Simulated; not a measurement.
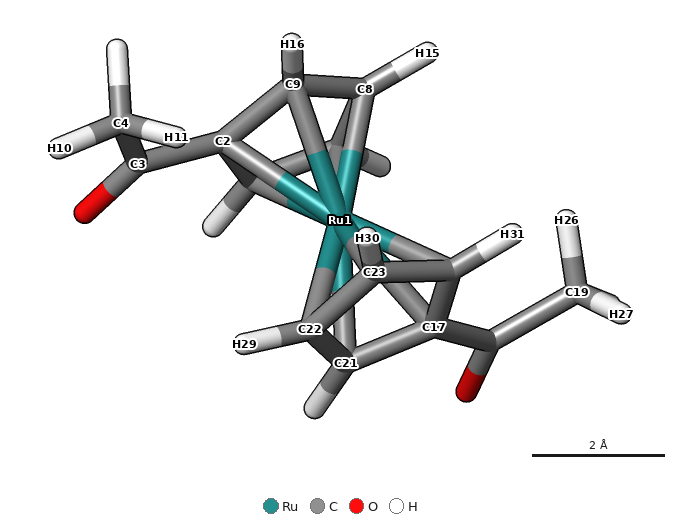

**Figure 1.** The starting structure (stick view, seen at a tilt; atoms are numbered from 1 in the order of the input). Sticks mark near contacts.

Molecular dynamics of C$_{14}$H$_{14}$O$_{2}$Ru (part 1 of 2)

The run: molecular dynamics of C$_{14}$H$_{14}$O$_{2}$Ru (Ru(C5H4COMe)2). Method and program: RKS revPBE/def2-SVP.

The geometry comes from this level: PBE-D4/def2-SVP. Figures and captions count atoms from 1; the log counts them from 0 in places.

## Input
```yaml
crystal:
  periodic: [false, false, false]
  atoms:
    - {symbol: Ru, position_ang: [0.018345, -0.004230, 0.000496]}
    - {symbol: C, position_ang: [-0.568591, -0.955834, 1.853548]}
    - {symbol: C, position_ang: [-1.337204, -2.232246, 1.826238]}
    - {symbol: C, position_ang: [-0.531190, -3.519047, 1.780200]}
    - {symbol: O, position_ang: [-2.563260, -2.230368, 1.840266]}
    - {symbol: C, position_ang: [-1.181866, 0.354516, 1.782304]}
    - {symbol: C, position_ang: [-0.132526, 1.331031, 1.730745]}
    - {symbol: C, position_ang: [1.134334, 0.641099, 1.767821]}
    - {symbol: C, position_ang: [0.872487, -0.771499, 1.840477]}
    - {symbol: H, position_ang: [-1.218515, -4.378825, 1.687144]}
    - {symbol: H, position_ang: [0.178345, -3.507511, 0.927800]}
    - {symbol: H, position_ang: [0.073119, -3.630052, 2.704764]}
    - {symbol: H, position_ang: [-2.262699, 0.535093, 1.774217]}
    - {symbol: H, position_ang: [-0.271089, 2.417434, 1.661263]}
    - {symbol: H, position_ang: [2.125050, 1.112212, 1.758995]}
    - {symbol: H, position_ang: [1.628164, -1.563208, 1.905567]}
    - {symbol: C, position_ang: [-0.058574, 1.108267, -1.854380]}
    - {symbol: C, position_ang: [-0.155569, 2.595109, -1.830044]}
    - {symbol: C, position_ang: [1.151055, 3.368367, -1.781028]}
    - {symbol: O, position_ang: [-1.245634, 3.156227, -1.847863]}
    - {symbol: C, position_ang: [-1.205243, 0.225793, -1.786627]}
    - {symbol: C, position_ang: [-0.721525, -1.123400, -1.731363]}
    - {symbol: C, position_ang: [0.720822, -1.092094, -1.762532]}
    - {symbol: C, position_ang: [1.136985, 0.282975, -1.835277]}
    - {symbol: H, position_ang: [0.934873, 4.447983, -1.691653]}
    - {symbol: H, position_ang: [1.772715, 3.034629, -0.925251]}
    - {symbol: H, position_ang: [1.742518, 3.186969, -2.702760]}
    - {symbol: H, position_ang: [-2.248370, 0.561572, -1.783322]}
    - {symbol: H, position_ang: [-1.343654, -2.024868, -1.663380]}
    - {symbol: H, position_ang: [1.384667, -1.965422, -1.749871]}
    - {symbol: H, position_ang: [2.172051, 0.639307, -1.896502]}
basis:
  gaussian: {orbitals: def2-SVP}
hamiltonian: {xc: {name: revPBE}}
md: {timestep: 2 fs, n_steps: 15, ensemble: nve, temperature: 500, initial_velocities: maxwell_boltzmann, seed: 697}
scf: {omitted_lower_state_checks: [starts]}
```

Hardware: 2 CPU threads, shared host.

Launch command:
```bash
dft run in.yaml --threads 2 --pin off --events-out ev --progress --plain --max-ram 22528MiB --backend cuda --devices 0, --max-vram 18GiB
```

## The program's output
```
Functional definition: revPBE
  name "revPBE"
  cite "Zhang & Yang, Phys. Rev. Lett. 80, 890 (1998) doi:10.1103/PhysRevLett.80.890"
  cite "Perdew, Burke & Ernzerhof, Phys. Rev. Lett. 77, 3865 (1996) doi:10.1103/PhysRevLett.77.3865"
  parameter kappa = 1.245
  parameter beta = 0.06672455060314922
  exchange = pbe_x(kappa = kappa, mu = beta*pi^2/3)
  correlation = pbe_c(beta = beta)
these checks for a lower state are left out or cut short: starts
3609 factors; their error is unknown
mean field evaluation 1: about -21382.3983 eV, gradient 1.0e2 eV
mean field evaluation 2: about -21349.9571 eV, gradient 1.6e2 eV
mean field evaluation 4: about -21406.7659 eV, gradient 2.0e1 eV
mean field evaluation 8: about -21407.5152 eV, gradient 2.2e-1 eV
mean field evaluation 16: about -21407.3280 eV, gradient 7.4e-3 eV
mean field -21407.32804157 eV, -786.7047951197 hartree, gradient 5.0e-5 eV, S^2 0.000000; 0 other end points of the search recorded, 0 dependent functions left out
the calculation of the forces begins
reference -21407.32811771 eV, -786.7047979176 hartree; 65, 65 occupied and 260, 260 virtual orbitals, 3609 factors
md step     0: t =     0.00 fs  T =   500.0 K  F+E_penalty+E_count = -21407.32804157 eV  E_kin = 1.874270 eV  conserved = -21405.45377159 eV  (36 SCF iters)
these checks for a lower state are left out or cut short: starts, cluster_reference, orbital_swaps, neighbouring_geometries, increment
3609 factors; their error is unknown
mean field -21406.63655347 eV, -786.6793834007 hartree, gradient 2.0e-5 eV, S^2 0.000000; 0 other end points of the search recorded, 0 dependent functions left out
[... from here on the field's lines of each further geometry are left out, up to the last ...]
md step     1: t =     2.00 fs  T =   365.2 K  F+E_penalty+E_count = -21406.63655347 eV  E_kin = 1.368971 eV  conserved = -21405.26758277 eV  (36 SCF iters)
md step     2: t =     4.00 fs  T =   286.4 K  F+E_penalty+E_count = -21406.42164213 eV  E_kin = 1.073473 eV  conserved = -21405.34816929 eV  (36 SCF iters)
md step     3: t =     6.00 fs  T =   205.3 K  F+E_penalty+E_count = -21406.11752295 eV  E_kin = 0.769484 eV  conserved = -21405.34803923 eV  (37 SCF iters)
md step     4: t =     8.00 fs  T =   158.9 K  F+E_penalty+E_count = -21405.81978951 eV  E_kin = 0.595583 eV  conserved = -21405.22420683 eV  (38 SCF iters)
md step     5: t =    10.00 fs  T =   296.4 K  F+E_penalty+E_count = -21406.52986854 eV  E_kin = 1.111254 eV  conserved = -21405.41861493 eV  (36 SCF iters)
md step     6: t =    12.00 fs  T =   274.6 K  F+E_penalty+E_count = -21406.29063564 eV  E_kin = 1.029410 eV  conserved = -21405.26122543 eV  (37 SCF iters)
md step     7: t =    14.00 fs  T =   328.1 K  F+E_penalty+E_count = -21406.58847364 eV  E_kin = 1.230005 eV  conserved = -21405.35846865 eV  (37 SCF iters)
md step     8: t =    16.00 fs  T =   303.1 K  F+E_penalty+E_count = -21406.50309503 eV  E_kin = 1.135996 eV  conserved = -21405.36709906 eV  (37 SCF iters)
md step     9: t =    18.00 fs  T =   223.2 K  F+E_penalty+E_count = -21406.05849181 eV  E_kin = 0.836590 eV  conserved = -21405.22190203 eV  (38 SCF iters)
md step    10: t =    20.00 fs  T =   303.2 K  F+E_penalty+E_count = -21406.53104806 eV  E_kin = 1.136539 eV  conserved = -21405.39450918 eV  (36 SCF iters)
md step    11: t =    22.00 fs  T =   265.2 K  F+E_penalty+E_count = -21406.24677196 eV  E_kin = 0.994111 eV  conserved = -21405.25266082 eV  (37 SCF iters)
md step    12: t =    24.00 fs  T =   321.8 K  F+E_penalty+E_count = -21406.55474192 eV  E_kin = 1.206461 eV  conserved = -21405.34828120 eV  (36 SCF iters)
md step    13: t =    26.00 fs  T =   305.0 K  F+E_penalty+E_count = -21406.50638129 eV  E_kin = 1.143138 eV  conserved = -21405.36324373 eV  (36 SCF iters)
md step    14: t =    28.00 fs  T =   204.6 K  F+E_penalty+E_count = -21405.99994969 eV  E_kin = 0.766985 eV  conserved = -21405.23296516 eV  (36 SCF iters)
the calculation of the forces begins
reference -21406.23258276 eV, -786.6645377508 hartree; 65, 65 occupied and 260, 260 virtual orbitals, 3609 factors
these checks for a lower state are left out or cut short: starts
3609 factors; their error is unknown
mean field -21406.23250545 eV, -786.6645349098 hartree, gradient 3.1e-5 eV, S^2 0.000000; 0 other end points of the search recorded, 0 dependent functions left out
the calculation of the forces begins
reference -21406.23258276 eV, -786.6645377508 hartree; 65, 65 occupied and 260, 260 virtual orbitals, 3609 factors
md step    15: t =    30.00 fs  T =   231.0 K  F+E_penalty+E_count = -21406.23250545 eV  E_kin = 0.865795 eV  conserved = -21405.36671035 eV  (16 SCF iters)
```

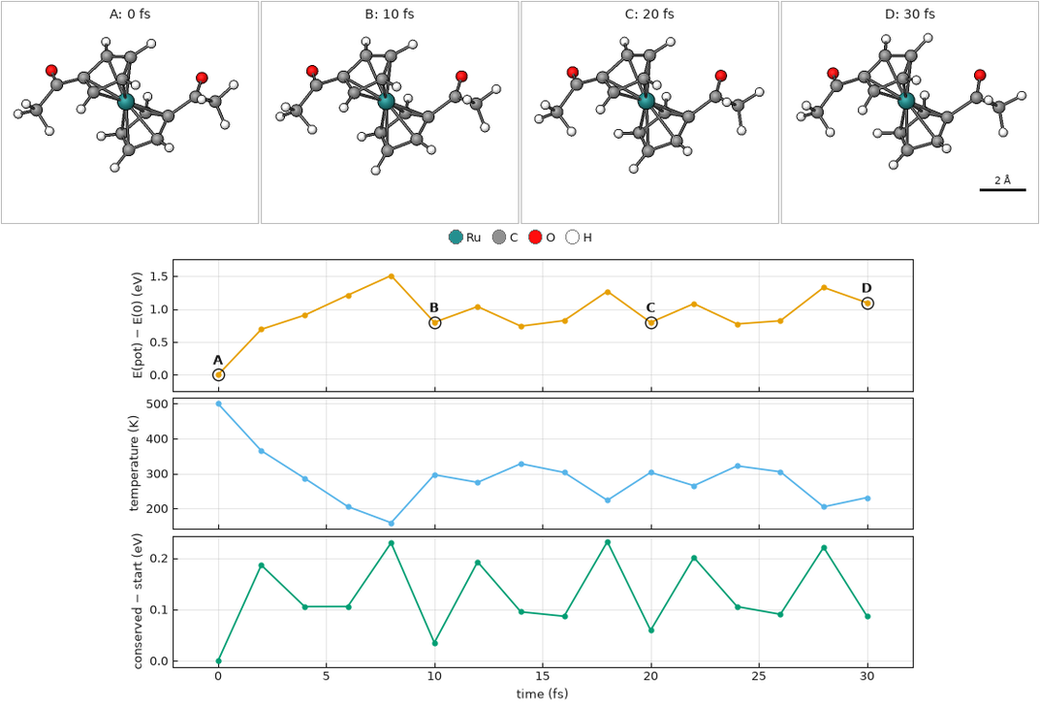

**Figure 2.** Frames of the molecular dynamics (ball-and-stick, seen at a tilt) above the curves, on which the letters mark them. The trajectory kept here has 16 frames over 30 fs. The temperature starts at 500 K, ranges from 159 to 500 K and averages 270 K over the second half. The potential energy ends 1.096 eV above its first value. The conserved quantity stays within 0.23 eV. After an unweighted best fit of the last frame on the first, the root-mean-square displacement is 0.20 Å, and H25 has moved furthest (0.53 Å).

```
Total energy: -21406.23258276 eV, -786.6645377508 hartree
Atom 0 at     0.029991     0.033711     0.039399 Å, force    -0.344550    -0.100583    -0.695503 eV/Å
Atom 1 at    -0.575295    -0.924939     1.880832 Å, force     0.028308    -4.097148     0.282197 eV/Å
Atom 2 at    -1.363402    -2.278807     1.767085 Å, force     0.572975     1.401281    -0.763108 eV/Å
Atom 3 at    -0.539793    -3.550896     1.646468 Å, force     0.275944     0.657802     0.989882 eV/Å
Atom 4 at    -2.586280    -2.265126     1.654562 Å, force     0.327420    -0.129694     0.340594 eV/Å
Atom 5 at    -1.185080     0.292406     1.864144 Å, force    -0.564937     5.064236    -0.294807 eV/Å
Atom 6 at    -0.125846     1.376756     1.792855 Å, force    -2.756834    -1.892584     0.320736 eV/Å
Atom 7 at     1.122579     0.676233     1.795937 Å, force     0.346328     1.070259     0.576652 eV/Å
Atom 8 at     0.855044    -0.733612     1.878690 Å, force     0.215975    -0.165119    -0.309415 eV/Å
Atom 9 at    -1.233618    -4.361735     1.475114 Å, force    -0.289545    -0.816285    -0.155858 eV/Å
Atom 10 at     0.269024    -3.505581     0.909255 Å, force     0.009102     0.130460    -0.616043 eV/Å
Atom 11 at     0.026328    -3.685287     2.591796 Å, force    -0.192065    -0.248848     0.215485 eV/Å
Atom 12 at    -2.246620     0.601638     1.905370 Å, force     0.163726    -0.606319    -0.111528 eV/Å
Atom 13 at    -0.508790     2.411767     1.875919 Å, force     0.913747    -0.011226    -0.245122 eV/Å
Atom 14 at     2.039811     1.252265     1.920840 Å, force     0.636053    -0.354609    -0.248614 eV/Å
Atom 15 at     1.540835    -1.558765     1.775392 Å, force     0.749243    -0.330537     0.304338 eV/Å
Atom 16 at    -0.050078     1.041527    -1.867825 Å, force    -0.827599     1.785136    -0.285731 eV/Å
Atom 17 at    -0.131351     2.609320    -1.865143 Å, force    -1.622537    -1.138706    -0.092249 eV/Å
Atom 18 at     1.137981     3.353976    -2.122174 Å, force     1.570138     0.528835     0.295602 eV/Å
Atom 19 at    -1.210209     3.167573    -1.643587 Å, force     0.548390    -0.261071    -0.148914 eV/Å
Atom 20 at    -1.244438     0.147506    -1.756549 Å, force     0.972740     1.455125     0.205408 eV/Å
Atom 21 at    -0.722290    -1.167751    -1.667456 Å, force    -0.002099    -0.628126     0.446261 eV/Å
Atom 22 at     0.699157    -1.146662    -1.745340 Å, force     1.165727     1.372473     0.179783 eV/Å
Atom 23 at     1.150049     0.234958    -1.916129 Å, force    -0.661557    -1.024794     0.980751 eV/Å
Atom 24 at     1.045764     4.463383    -2.295455 Å, force    -0.449482    -0.666983     0.101223 eV/Å
Atom 25 at     1.733250     3.257239    -1.145623 Å, force    -0.117671    -0.064731    -1.064584 eV/Å
Atom 26 at     1.703763     2.914315    -2.999054 Å, force    -0.133002     0.183207     0.762527 eV/Å
Atom 27 at    -2.288750     0.479957    -1.662768 Å, force     0.155261    -0.037005    -0.207329 eV/Å
Atom 28 at    -1.258795    -2.064410    -1.392542 Å, force    -0.606667    -0.500154    -0.204757 eV/Å
Atom 29 at     1.421604    -1.932380    -1.566708 Å, force     0.058054    -0.766156    -0.182123 eV/Å
Atom 30 at     2.204545     0.532638    -1.830316 Å, force    -0.140587     0.191863    -0.375754 eV/Å
Dipole moment:     0.942130    -0.275118     0.037978 e Å
Checks for a lower state left out: starts
```

## Trajectory as extended XYZ (Å, eV, eV/Å), 7 of the 16 frames kept, from step=0 to step=15
```
31
Properties=species:S:1:pos:R:3:forces:R:3 step=0 time_fs=0.0 energy=-21407.32804 temperature=500.0
Ru    0.0183   -0.0042    0.0005    0.0291  -0.0089   0.0004
C    -0.5686   -0.9558    1.8535   -0.0362  -0.0444   0.0777
C    -1.3372   -2.2322    1.8262    0.0499  -0.0154   0.0394
C    -0.5312   -3.5190    1.7802    0.0810  -0.2002  -0.0013
O    -2.5633   -2.2304    1.8403   -0.3045  -0.0386   0.0215
C    -1.1819    0.3545    1.7823   -0.2121   0.0706   0.0767
C    -0.1325    1.3310    1.7307   -0.0264   0.2311   0.0754
C     1.1343    0.6411    1.7678    0.2069   0.0998   0.0792
C     0.8725   -0.7715    1.8405    0.1733  -0.1264   0.0889
H    -1.2185   -4.3788    1.6871    0.0022  -0.0291   0.0017
H     0.1783   -3.5075    0.9278    0.0001  -0.0379   0.0052
H     0.0731   -3.6301    2.7048    0.0034  -0.0259   0.0157
H    -2.2627    0.5351    1.7742   -0.0036   0.0204   0.0131
H    -0.2711    2.4174    1.6613   -0.0008   0.0139   0.0190
H     2.1250    1.1122    1.7590    0.0172   0.0074   0.0119
H     1.6282   -1.5632    1.9056    0.0173   0.0111   0.0101
C    -0.0586    1.1083   -1.8544   -0.0115   0.0564  -0.0796
C    -0.1556    2.5951   -1.8300    0.0513  -0.0091  -0.0330
C     1.1511    3.3684   -1.7810    0.1643   0.1406  -0.0001
O    -1.2456    3.1562   -1.8479   -0.2528   0.1742  -0.0249
C    -1.2052    0.2258   -1.7866   -0.2202   0.0348  -0.0778
C    -0.7215   -1.1234   -1.7314   -0.1291  -0.1930  -0.0760
C     0.7208   -1.0921   -1.7625    0.1385  -0.1832  -0.0786
C     1.1370    0.2830   -1.8353    0.2123   0.0324  -0.0884
H     0.9349    4.4480   -1.6917    0.0153   0.0247  -0.0016
H     1.7727    3.0346   -0.9253    0.0171   0.0334  -0.0053
H     1.7425    3.1870   -2.7028    0.0154   0.0219  -0.0155
H    -2.2484    0.5616   -1.7833   -0.0126  -0.0165  -0.0131
H    -1.3437   -2.0249   -1.6634   -0.0069  -0.0119  -0.0188
H     1.3847   -1.9654   -1.7499    0.0118  -0.0144  -0.0116
H     2.1721    0.6393   -1.8965    0.0103  -0.0177  -0.0103
```

Timing: the run behind this (31 atoms in its input) took 66 s on one NVIDIA H100 GPU, with 2 threads of AMD EPYC 7R13. The machine and GPU were shared, so the time is rough. The program was a development build.
